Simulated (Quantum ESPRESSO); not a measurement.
## BaF2 (Frankdicksonite): a worked LO-TO splitting

How high does the longitudinal optical mode of BaF2 (Frankdicksonite) lie, given the transverse one, the Born charge and ε∞?

Calculated with Quantum ESPRESSO 7.5; DFT LDA, scalar-relativistic, plane waves, PseudoDojo norm-conserving pseudopotentials.

## Step 1: The relaxed structure

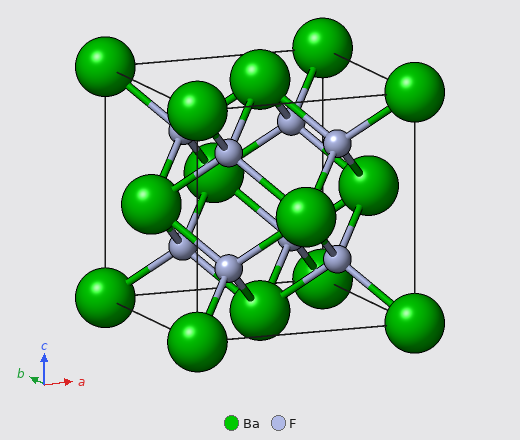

The starting structure, seen slightly off an axis (barium green, fluorine light blue). This picture shows the conventional cell, with its axes. Some periodic images of atoms are drawn too.

As a file:

```cif
data_structure
_symmetry_space_group_name_H-M 'Fm-3m'
_symmetry_Int_Tables_number 225
_cell_length_a 6.0600
_cell_length_b 6.0600
_cell_length_c 6.0600
_cell_angle_alpha 90.000
_cell_angle_beta 90.000
_cell_angle_gamma 90.000
_cell_volume 222.54
loop_
_atom_site_label
_atom_site_type_symbol
_atom_site_symmetry_multiplicity
_atom_site_Wyckoff_symbol
_atom_site_fract_x
_atom_site_fract_y
_atom_site_fract_z
_atom_site_occupancy
Ba1 Ba 4 a 0.00000 0.00000 0.00000 1
F1 F 8 c 0.75000 0.25000 0.75000 1
```

This is the cell after its relaxation at this level of theory, not the database cell from which that began.

## Step 2: What the response run gave

A linear-response run on the relaxed cell, with the response to an electric field; only its zone-centre results are used. Cutoff 84 Ry, k mesh 8×8×8.

Output:

```text
[banners, grids, parts of the stress and lines that vanish by symmetry left out]
Program PHONON v.7.5
     Reading xml data from directory:

[...]
Exchange-correlation= PW
                           (   1   4   0   0   0   0   0)
[...]
kinetic-energy cut-off    =      84.0000  Ry
     charge density cut-off    =     336.0000  Ry
     convergence threshold     =      1.0E-18
[...]
Exchange-correlation= PW
                           (   1   4   0   0   0   0   0)
[...]
q = (   0.0000000   0.0000000   0.0000000 )
     49 Sym.Ops. (with q -> -q+G )
     G cutoff =  558.0721  (  39189 G-vectors)     FFT grid: ( 48, 48, 48)
     number of k points=    29
[...]
Mode symmetry, O_h (m-3m)  point group:
[...]
Dielectric constant
[...]
End of electric fields calculation
          Dielectric constant in cartesian axis
          (       2.449192090       0.000000000       0.000000000 )
          (       0.000000000       2.449192090       0.000000000 )
          (      -0.000000000       0.000000000       2.449192090 )
          Effective charges (d Force / dE) in cartesian axis without acoustic sum rule applied (asr)
           atom    1  Ba    Mean Z*:        2.61731
      Ex  (        2.61731        0.00000       -0.00000 )
      Ey  (        0.00000        2.61731        0.00000 )
      Ez  (       -0.00000        0.00000        2.61731 )
           atom    2  F     Mean Z*:       -1.30870
      Ex  (       -1.30870        0.00000        0.00000 )
      Ey  (        0.00000       -1.30870        0.00000 )
      Ez  (        0.00000        0.00000       -1.30870 )
           atom    3  F     Mean Z*:       -1.30870
      Ex  (       -1.30870        0.00000       -0.00000 )
      Ey  (        0.00000       -1.30870       -0.00000 )
      Ez  (        0.00000       -0.00000       -1.30870 )
          Effective charges Sum: Mean:       -0.00009
[...]
Effective charges (d Force / dE) in cartesian axis with asr applied:
           atom    1  Ba    Mean Z*:        2.61734
[...]
atom    2  F     Mean Z*:       -1.30867
[...]
atom    3  F     Mean Z*:       -1.30867
[...]
Representation #   1 modes #   1   2   3
[...]
End of self-consistent calculation
     Convergence has been achieved
     Representation #   2 modes #   4   5   6
[...]
End of self-consistent calculation
     Convergence has been achieved
     Representation #   3 modes #   7   8   9
[...]
End of self-consistent calculation
     Convergence has been achieved
[...]
Dielectric constant in cartesian axis
          (       2.449192090       0.000000000       0.000000000 )
          (       0.000000000       2.449192090       0.000000000 )
          (      -0.000000000       0.000000000       2.449192090 )
          Effective charges (d Force / dE) in cartesian axis without acoustic sum rule applied (asr)
           atom    1  Ba    Mean Z*:        2.61731
      Ex  (        2.61731        0.00000       -0.00000 )
      Ey  (        0.00000        2.61731        0.00000 )
      Ez  (       -0.00000        0.00000        2.61731 )
           atom    2  F     Mean Z*:       -1.30870
      Ex  (       -1.30870        0.00000        0.00000 )
      Ey  (        0.00000       -1.30870        0.00000 )
      Ez  (        0.00000        0.00000       -1.30870 )
           atom    3  F     Mean Z*:       -1.30870
      Ex  (       -1.30870        0.00000       -0.00000 )
      Ey  (        0.00000       -1.30870       -0.00000 )
      Ez  (        0.00000       -0.00000       -1.30870 )
          Effective charges Sum: Mean:       -0.00009
[...]
Effective charges (d Force / dE) in cartesian axis with asr applied:
           atom    1  Ba    Mean Z*:        2.61734
[...]
atom    2  F     Mean Z*:       -1.30867
[...]
atom    3  F     Mean Z*:       -1.30867
[...]
q = (    0.000000000   0.000000000   0.000000000 )
[...]
freq (    1) =       0.043478 [THz] =       1.450258 [cm-1]
     freq (    2) =       0.043478 [THz] =       1.450258 [cm-1]
     freq (    3) =       0.043478 [THz] =       1.450258 [cm-1]
     freq (    4) =       6.061763 [THz] =     202.198658 [cm-1]
     freq (    5) =       6.061763 [THz] =     202.198658 [cm-1]
     freq (    6) =       6.061763 [THz] =     202.198658 [cm-1]
     freq (    7) =       7.757232 [THz] =     258.753413 [cm-1]
     freq (    8) =       7.757232 [THz] =     258.753413 [cm-1]
     freq (    9) =       7.757232 [THz] =     258.753413 [cm-1]
[...]
Mode symmetry, O_h (m-3m)  point group:
     freq (   1-   3) =          1.5  [cm-1]   --> T_1u G_15  G_4- I
     freq (   4-   6) =        202.2  [cm-1]   --> T_1u G_15  G_4- I
     freq (   7-   9) =        258.8  [cm-1]   --> T_2g G_25' G_5+ R

   JOB DONE.
```

| quantity | value |
| --- | --- |
| cell volume Ω (Å³) | 55.636 |
| mass of Ba (u) | 137.327 |
| mass of F (u) | 18.998 |
| Born charge of Ba, raw (e) | 2.617 |
| Born charge of F, raw (e) | -1.309 |
| ε∞ | 2.449 |
| ω(TO) after the sum rule (cm⁻¹) | 202.2 |

## Step 3: The calculation

The charges must sum to zero over the cell; taking off their mean, 0.000 e, leaves Z* = 2.617 e on Ba. In the polar mode Ba moves against the two F, so the reduced mass is μ = 137.33 × 38.00 / 175.32 = 29.762 u.

A longitudinal wave builds up a field that adds to the restoring force: ω(LO)² = ω(TO)² + 4π Z*² / (μ Ω ε∞), in Hartree atomic units. With μ = 54253 electron masses and Ω = 375.45 bohr³ the second term is 1.7256e-06 Ha², or 83119 cm⁻² (1 Ha = 219474.6 cm⁻¹).

So ω(LO) = √(40877 + 83119) = 352.1 cm⁻¹, and by the Lyddane-Sachs-Teller relation ε₀ = ε∞ (ω(LO)/ω(TO))² = 7.43.

## Step 4: Check against the program

The analysis program adds the same non-analytic term to the full matrix, here for q along (1 0 0).

Output:

```text
[banners, grids, parts of the stress and lines that vanish by symmetry left out]
[banner, memory and clock lines left out]
Program DYNMAT v.7.5

     Reading Dynamical Matrix from file g.dyn
     ...Force constants read
     ...epsilon and Z* read

     Polarizability (A^3 units)
     multiply by 0.674280 for Clausius-Mossotti correction
         6.416093    0.000000   -0.000000
         0.000000    6.416093    0.000000
         0.000000    0.000000    6.416093

     IR activities are in (D/A)^2/amu units

# mode   [cm-1]    [THz]      IR
    1     -0.00   -0.0000    0.0000
    2      0.00    0.0000    0.0000
[...]
8    258.73    7.7567    0.0000
    9    352.13   10.5566    5.3104

[end of the log left out, with the tail of the file of modes that dynmat.x writes under the same name]
```

ε₀ comes from the program's run without a direction of q.

| quantity | by hand | program |
| --- | --- | --- |
| ω(LO) (cm⁻¹) | 352.1 | 352.1 |
| ε₀ | 7.43 | 7.43 |

## Step 5: Summary of results

```
TO mode                    : 202.2 cm⁻¹
LO mode                    : 352.1 cm⁻¹
static dielectric constant : 7.429
```

What this shows: The LO mode of BaF2 (Frankdicksonite) lies at 352 cm⁻¹, 150 cm⁻¹ above the TO mode; the formula meets the program within 0.1 cm⁻¹, as it must for a cubic crystal with one polar mode. ω(LO)² − ω(TO)² goes with Z*²/ε∞: an error of 5 % in ε∞ would move the LO mode by 5.7 cm⁻¹, and semilocal functionals tend to overestimate ε∞. These are harmonic values at zero temperature, at the volume of this functional, for the structure held cubic; stability elsewhere in the zone is no part of this calculation.

Measured cost of this study's runs, whether or not they are used above (LDA, BaF2, 3 atoms, k-mesh 8×8×8, cutoff 84 Ry), on shared hosts:

| program | run | hardware | runs | wall time |
| --- | --- | --- | --- | --- |
| Quantum ESPRESSO's pw.x | SCF | 8 MPI ranks of Intel Xeon at 2.70GHz | 1 | 12 s |
| Quantum ESPRESSO's ph.x | phonons by linear response | 8 MPI ranks of Intel Xeon at 2.70GHz | 1 | 4 min |
| Quantum ESPRESSO's dynmat.x | zone-centre modes, IR and Raman | 1 thread of Intel Xeon at 2.70GHz | 2 | 0.7 to 0.74 s each |

Each time is that of one step. Some steps read the files of earlier runs, which need not all be listed here.

[Host names and launcher messages were left out of these logs when they were recorded.]

[Logs are printed without paths, hosts, clocks, repeated set-up lines and the standing remarks that a program may print on its own settings, such as how far it seeks lower states.]

[Hosts, paths, dates, database ids (printed as entryN), source tags and the programs' standing remarks are cut or masked in the printed files.]
